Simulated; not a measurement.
# Charge state +1 of S_N in BN (P6_3mc), part 2 of 2

Wanted: the geometry of S_N at charge +1 in BN (P6_3mc), and the states that it brings. We take a cell of 128 host atoms with 1 N taken out and 1 S put in.

Plane-wave PAW DFT, r2SCAN and PBEsol; relaxation and single points of a defect supercell at fixed charge in a uniform background.

So far: Set-up; Relaxing the atoms, r2SCAN.

### Step 3. Single point

Level of this step: plane-wave PAW DFT, r2SCAN; single point of a charged defect supercell on the structure relaxed with r2SCAN; PAW set soft_1.

The relaxed structure is kept and the sampling changed to a 2×2×2 shifted mesh. This run also reports how far each state near the gap is spread.

The sampling is now a 2×2×2 shifted mesh.

qp1.point/input.yaml

```yaml
crystal:
  checkpoint: "../qp1.relax.run"
  host: checkpoint
total_charge: 1
basis:
  ecutwfc: 500
  xc_grid: 2
hamiltonian:
  xc: r2scan
  pseudopotentials: { kind: paw, paw: { folder: soft_1 } }
kpoints:
  mp_grid: { grid: [2, 2, 2], shift: [0.5, 0.5, 0.5] }
scf:
  occupations: { method: fermi_dirac, width: 0.01 }
  max_iter: 100
output:
  forces: true
  eigenvalues: true
  charged_corrections:
    epsilon: [4.59, 4.59, 4.76]
    static_epsilon: [6.67, 6.67, 7.23]
    defect_position: [0.552159, 0.385492, 0.5]
  eigenstates: { localisation: true }
  populations: true
  band_densities: [{ bands: [v1, v1] }, { bands: [c1, c1] }]
  write_density: true
  write_potential: true
  volumetric_format: npy
checkpoint:
  read: "../qp1.relax.run"
  write: "../qp1.point.run"
  compress: false
  write_wavefunctions: false
  write_every: 100000
```

The run is started by

```sh
$ dft run input.yaml --threads 8 --pin off --max-ram 22609MiB --backend cpu --events-out ev --progress --plain --runs-dir out
```

Numbers of over 12 decimals in the logs are rounded to 6 here.

Output:

```text
[...]
crystal.checkpoint: the structure is that of <dir>, a `relax` run, at its step 6: its result, under r2scan at a charge of 1 e; 128 atoms read, 0 with a starting moment; crystal.structure_sha256 for this input is
[...]
Crystal: 128 atoms, lattice volume = 754.123 Å³
Basis set: ecut = 500 eV, 19137 PW (Γ), exchange–correlation on 180×180×144 points (8 copies of the dense FFT grid, shifted against one another)
Bands: 384, of which v1, the nominal top of the filled ones, is band 256 counted from 1 (255 counted from 0)
Symmetry: 1 space group operations
[...]
k-points: 4 of 8 (time reversal used)
[...]
SCF iter   6: F=-35342.740761 eV  HF=-35342.740761 eV  |F-HF|=7.64e-10  |Δ(HF+E_count)|=   4.14e-8  Δρ=8.29e-7  dr2=3.32e-9  dr2_τ=6.91e-10  ethr=1.07e-11  ⟨swp⟩=6.0  Hψ=7962  notcnv=0
SCF 1 converged in 6 iterations: F = -35342.740761 eV  dr2 = 3.32e-9
[...]
SCF converged after 6 iterations
Free energy (F): -35342.740761 eV
[...]
Internal energy: -35342.740761 eV  (E = F + TS)
E sigma→0 (E₀):  -35342.740761 eV
Fermi energy:    14.148112 eV
[...]
--- Forces (eV/Å), atoms counted from 1 ---
  atom   1  B      0.03579444    -0.02057056    -0.01441479
  atom   2  B      0.05509839    -0.00617028    -0.03726122
  [... 1 atom left out ...]
  atom   4  B      0.02788080    -0.02842261    -0.02123665
  [... 10 atoms left out ...]
  atom  15  N     -0.05391711     0.04026502     0.00552903
  [... 8 atoms left out ...]
  atom  24  B     -0.03785842     0.02539581    -0.01362032
  [... 52 atoms left out ...]
  atom  77  N     -0.04336337     0.03389463     0.03538634
  [... 4 atoms left out ...]
  atom  82  B      0.05787054    -0.03353351    -0.00829881
  [... 11 atoms left out ...]
  atom  94  S      0.00456750    -0.00098092     0.00003195
  [... 1 atom left out ...]
  atom  96  N     -0.04827496     0.01908507     0.03656706
  [... 14 atoms left out ...]
  atom 111  N     -0.05868199     0.02692158     0.00643914
  [... 1 atom left out ...]
  atom 113  B      0.03239052    -0.00698566    -0.02721707
  [... 11 atoms left out ...]
  atom 125  N     -0.03691960     0.06522403     0.03842419
  [... 3 atoms left out ...]
  max |Σ_I F_I| component: 4.17e-3 eV/Å
[...]
F Makov-Payne    = n/a  (the rows are of the electrons' constant alone; dft place-levels tells what screens the charge)
[...]
--- Band table (eV) ---
[...]
[... further k-points left out ...]
--- Löwdin populations: 128 sites ---
  site symbol       q [e]
     0      B      2.6423
     1      B      2.6464
  [... 1 atom left out ...]
     3      B      2.8439
  [... 10 atoms left out ...]
    14      N      5.3138
  [... 8 atoms left out ...]
    23      B      2.8381
  [... 52 atoms left out ...]
    76      N      5.3137
  [... 4 atoms left out ...]
    81      B      2.8427
  [... 11 atoms left out ...]
    93      S      5.0951
  [... 1 atom left out ...]
    95      N      5.3137
  [... 14 atoms left out ...]
   110      N      5.3139
  [... 1 atom left out ...]
   112      B      2.8438
  [... 11 atoms left out ...]
   124      N      5.3134
  [... 3 atoms left out ...]
  spilling = 0.004078 (of n_electrons = 512.000000)
--- Band densities, each state counted as filled ---
  window                                       electrons  max residual (eV)  cut levels
  bands: [v1, v1]                               2.000000             3.3e-9           0
  bands: [c1, c1]                               2.000000             2.7e-4           0
```

Wall time 2.1 min (8 threads of Arm Neoverse V2, shared host); peak memory 7 GiB.

Reading the cycles: dr2 is the Hartree energy of the density residual (eV), the measure of convergence; HF is the Harris–Foulkes estimate of the energy, which meets the free energy F at convergence.

Under r2SCAN at a 2×2×2 shifted mesh the largest force component on this structure is 0.08 eV/Å.

From eigenstates.tsv, first k-point; energies on the run's zero. The participation number counts the atoms that a state is spread over, of 128; bands count from 0.

| spin | band | energy (eV) | occupation | participation | largest share on | share |
| --- | --- | --- | --- | --- | --- | --- |
| both | 250 | 10.075 | 2.00 | 74.2 | N57 | 0.03 |
| both | 251 | 10.139 | 2.00 | 70.5 | N109 | 0.03 |
| both | 252 | 10.480 | 2.00 | 88.0 | N48 | 0.02 |
| both | 253 | 10.497 | 2.00 | 89.1 | S94 | 0.02 |
| both | 254 | 10.851 | 2.00 | 67.4 | N60 | 0.03 |
| both | 255 | 10.921 | 2.00 | 65.8 | N121 | 0.02 |
| both | 256 | 17.206 | 0.00 | 18.6 | S94 | 0.19 |
| both | 257 | 17.299 | 0.00 | 23.0 | S94 | 0.16 |
| both | 258 | 17.828 | 0.00 | 28.1 | S94 | 0.13 |
| both | 259 | 18.065 | 0.00 | 29.4 | S94 | 0.14 |
| both | 260 | 18.217 | 0.00 | 43.1 | S94 | 0.11 |

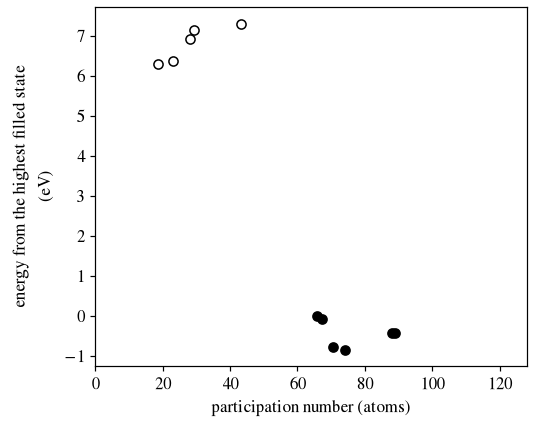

States next to the filling edge at the first k-point: energy against spread. Filled marks are occupied, open marks empty.

Under r2SCAN at the first k-point of a 2×2×2 shifted mesh, the highest filled state is spread over 66 of 128 atoms, and the lowest empty one, 6.28 eV above it, is spread over 19 of 128 atoms.

Valence electrons by atom (Löwdin), nearest atoms first, with the excess over far atoms of the same element, which can also hold differences between inequivalent host sites (the log counts sites from 0):

| atom | distance from the centre (Å) | electrons | excess |
| --- | --- | --- | --- |
| S94 | 0.01 | 5.095 | - |
| B113 | 1.78 | 2.844 | 0.202 |
| B4 | 1.78 | 2.844 | 0.202 |
| B82 | 1.78 | 2.843 | 0.201 |
| B24 | 1.80 | 2.838 | 0.197 |
| N111 | 2.58 | 5.314 | -0.002 |
| N96 | 2.58 | 5.314 | -0.002 |
| N77 | 2.58 | 5.314 | -0.002 |

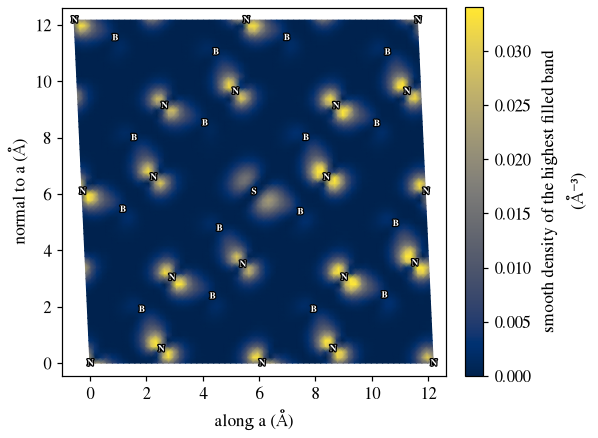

Smooth density of the highest filled band in the ab plane at fractional z = 0.500, through the centre, with atoms of B and N and S within 0.45 Å of it.

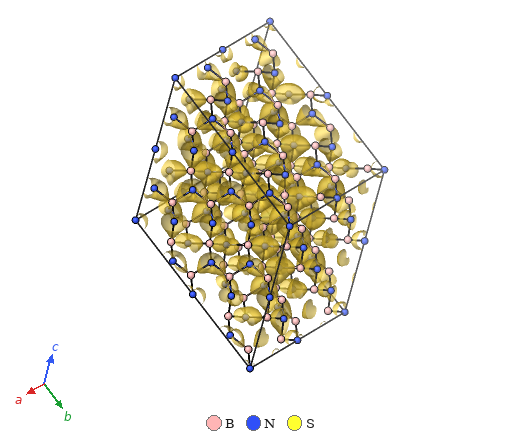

Surface of smooth density of the highest filled band = 0.0046 Å⁻³, which holds about 70 % of the integral of its size. Bonds to atoms that aren't drawn are left out.

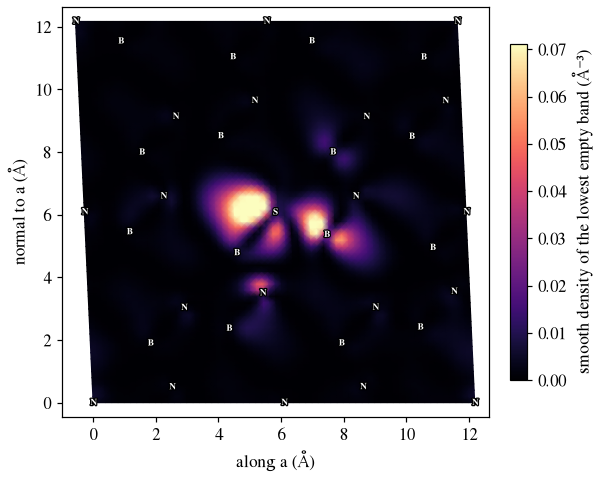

Smooth density of the lowest empty band in the ab plane at fractional z = 0.500, through the centre, with atoms of B and N and S within 0.45 Å of it.

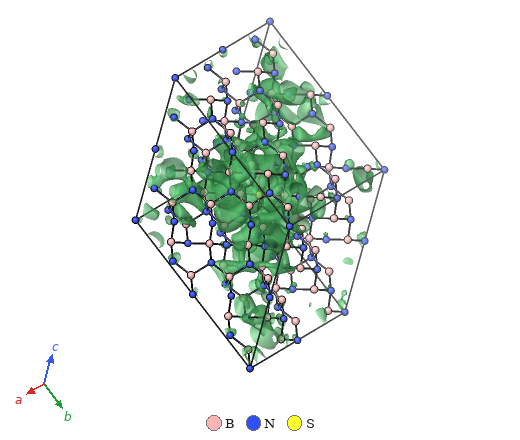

Surface of smooth density of the lowest empty band = 0.0025 Å⁻³, which holds about 70 % of the integral of its size. Bonds to atoms that aren't drawn are left out.

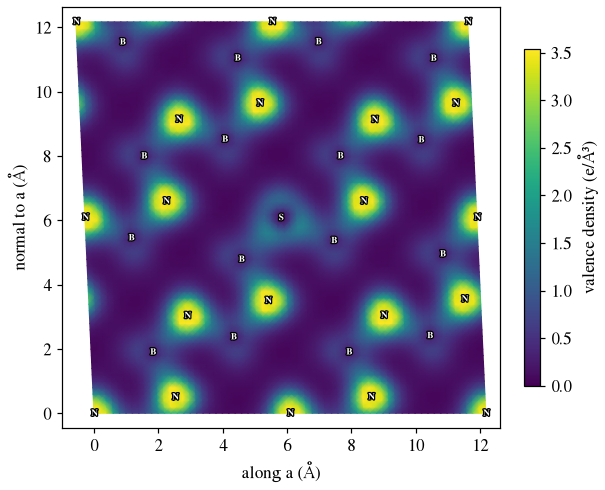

Valence density in the ab plane at fractional z = 0.500, through the centre, with atoms of B and N and S within 0.45 Å of it. It is the smooth field of the valence electrons, not physical close to the nuclei.

### Step 4. Single point, PBEsol

PBEsol on the same structure is run to see how far the result rests on the functional, though not on the errors that semilocal functionals share; the sampling changes too, to one point at (¼, ¼, ¼), so differences hold both changes. This run also reports how far each state near the gap is spread.

The sampling is now one point at (¼, ¼, ¼).

qp1.pbesol/input.yaml

```yaml
crystal:
  checkpoint: "../qp1.relax.run"
  host: checkpoint
total_charge: 1
basis:
  ecutwfc: 420
  xc_grid: 2
hamiltonian:
  xc: pbesol
  pseudopotentials: { kind: paw, paw: { folder: soft_1 }, xc_functional: pbe }
kpoints:
  mp_grid: { grid: [1, 1, 1], shift: [0.25, 0.25, 0.25] }
scf:
  occupations: { method: fermi_dirac, width: 0.01 }
  max_iter: 100
output:
  forces: true
  eigenvalues: true
  charged_corrections:
    epsilon: [4.59, 4.59, 4.76]
    static_epsilon: [6.67, 6.67, 7.23]
    defect_position: [0.552159, 0.385492, 0.5]
  eigenstates: { localisation: true }
  populations: true
  band_densities: [{ bands: [v1, v1] }, { bands: [c1, c1] }]
  write_density: true
  write_potential: true
  volumetric_format: npy
  elf: true
checkpoint:
  write: "../qp1.pbesol.run"
  compress: false
  write_wavefunctions: false
  write_every: 100000
```

Output:

```text
[...]
Crystal: 128 atoms, lattice volume = 754.123 Å³
Basis set: ecut = 420 eV, 14717 PW (Γ), exchange–correlation on 180×180×144 points (8 copies of the dense FFT grid, shifted against one another)
Bands: 384, of which v1, the nominal top of the filled ones, is band 256 counted from 1 (255 counted from 0)
Symmetry: 1 space group operations
[...]
k-points: 1
[...]
SCF iter   1: F=—  HF=-34721.085079 eV  |F-HF|=—  |Δ(HF+E_count)|=         —  Δρ=1.42e-1  dr2=1.23e2  ethr=3.10e-3  ⟨swp⟩=6.0  Hψ=1488  notcnv=0  defer=105
[...]
SCF iter   9: F=-34678.800318 eV  HF=-34678.800318 eV  |F-HF|=3.76e-9  |Δ(HF+E_count)|=   8.98e-8  Δρ=1.12e-6  dr2=7.25e-9  ethr=1.95e-11  ⟨swp⟩=22.0  Hψ=3476  notcnv=0
SCF 1 converged in 9 iterations: F = -34678.800318 eV  dr2 = 7.25e-9
[...]
SCF converged after 9 iterations
Free energy (F): -34678.800318 eV
[...]
[... 3 atoms left out ...]
  max |Σ_I F_I| component: 3.63e-5 eV/Å
[...]
--- Band table (eV) ---
[...]
--- Löwdin populations: 128 sites ---
  site symbol       q [e]
     0      B      2.7037
     1      B      2.7082
  [... 1 atom left out ...]
     3      B      2.8974
[...]
14      N      5.2571
[...]
23      B      2.8927
[...]
76      N      5.2558
[...]
81      B      2.8957
  [... 11 atoms left out ...]
    93      S      5.0673
  [... 1 atom left out ...]
    95      N      5.2558
  [... 14 atoms left out ...]
   110      N      5.2571
  [... 1 atom left out ...]
   112      B      2.8973
  [... 11 atoms left out ...]
   124      N      5.2556
  [... 3 atoms left out ...]
  spilling = 0.003638 (of n_electrons = 512.000000)
--- Band densities, each state counted as filled ---
  window                                       electrons  max residual (eV)  cut levels
  bands: [v1, v1]                               2.000000            9.1e-10           0
  bands: [c1, c1]                               2.000000             3.5e-4           0
[key lines of the parts left out:]
Fermi energy:    13.855983 eV
```

Wall time 21 s (8 threads); peak memory 2 GiB.

Under PBEsol at one point at (¼, ¼, ¼) the largest force component on this structure is 0.10 eV/Å.

Under PBEsol at one point at (¼, ¼, ¼), the highest filled state is spread over 66 of 128 atoms, and the lowest empty one, 5.62 eV above it, is spread over 24 of 128 atoms.

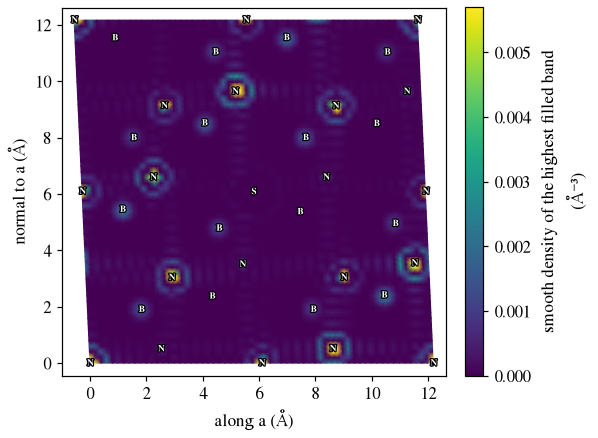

Smooth density of the highest filled band in the ab plane at fractional z = 0.500, through the centre, with atoms of B and N and S within 0.45 Å of it.

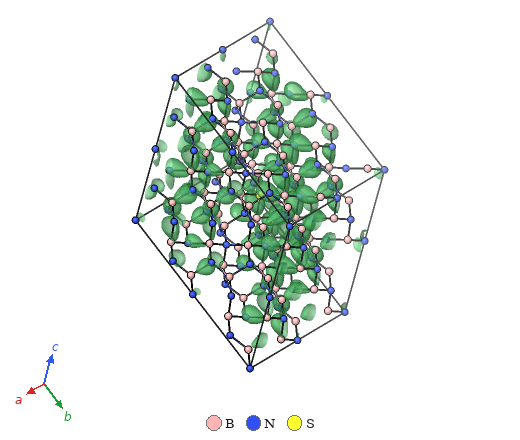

Surface of smooth density of the highest filled band = 0.0071 Å⁻³, which holds about 70 % of the integral of its size. Bonds to atoms that aren't drawn are left out.

From the caveats of place-levels on the r2SCAN run of this state at a 2×2×2 shifted mesh, each cut to its opening words:

- charge +1: it parts from the run at its places by a charge that spreads by about 1.3 Å along one vector (0.9 Å or more is wide), by its potential at epsilon [4.59, 4.59, [...]

### Step 5. Outcome

| Item | Value |
| --- | --- |
| charge | +1 |
| total moment | none, the run has no spin polarisation |
| energy gained in the first finished relaxation of this state as set up | 12.18 eV, from the randomly displaced start |
| largest displacement from the ideal sites (r2SCAN) | 0.23 Å |
| neighbours of S94 (r2SCAN) | B 1.78, B 1.78, B 1.78, B 1.79, N 2.58, N 2.58, N 2.58, N 2.58, N 2.59, N 2.59, N 2.61, N 2.61, N 2.61, N 2.61 Å |
| move of S94 off its site | 0.01 Å |
| highest filled state at the first k-point (r2SCAN, 2×2×2 shifted mesh) | spread over 66 of 128 atoms |
| lowest empty state at the first k-point (r2SCAN, 2×2×2 shifted mesh) | 6.28 eV above it, spread over 19 of 128 atoms |
| highest filled state at the first k-point (PBEsol, one point at (¼, ¼, ¼)) | spread over 66 of 128 atoms |
| lowest empty state at the first k-point (PBEsol, one point at (¼, ¼, ¼)) | 5.62 eV above it, spread over 24 of 128 atoms |

**Reading.** At charge +1 the cell relaxes by 12.18 eV from its start (a figure that depends in part on that start) in its first finished relaxation; after the last one (r2SCAN) atoms stand up to 0.23 Å from the ideal sites; at the first k-point (r2SCAN, 2×2×2 shifted mesh) the highest filled state is spread over 66 of 128 atoms and the lowest empty one lies 6.28 eV above it. place-levels (r2SCAN) holds charge +1 at 0 μB, and puts (+1/0) at 5.35 eV (no change of the lowest state) above the valence top, with a gap of 5.72 eV. The energy fell by 12.175 eV from the randomly displaced start; against the sites as typed, B24 ends farthest off, by 0.23 Å, once the mean shift is taken out. Against a neutral run at the same places, place-levels reads the difference in charge as wide (1.29 Å where it is widest against the cell, wide from 0.88 Å); the carrier so read can be that of either run. Keep in mind (r2SCAN results): r2SCAN makes the gap too small and tends to spread out bound carriers.

[Logs are printed without paths, hosts, clocks, repeated set-up lines and the standing remarks that a program may print on its own settings, such as how far it seeks lower states.]

[Hosts, paths, dates, database ids (printed as entryN), source tags and the programs' standing remarks are cut or masked in the printed files.]

[A defect's name tells the site on which it was built; relaxed atoms can leave that site.]

[For some hosts the program warned that the k-mesh of the response run may be too coarse for force constants and the static dielectric constant; such warnings are not shown here.]
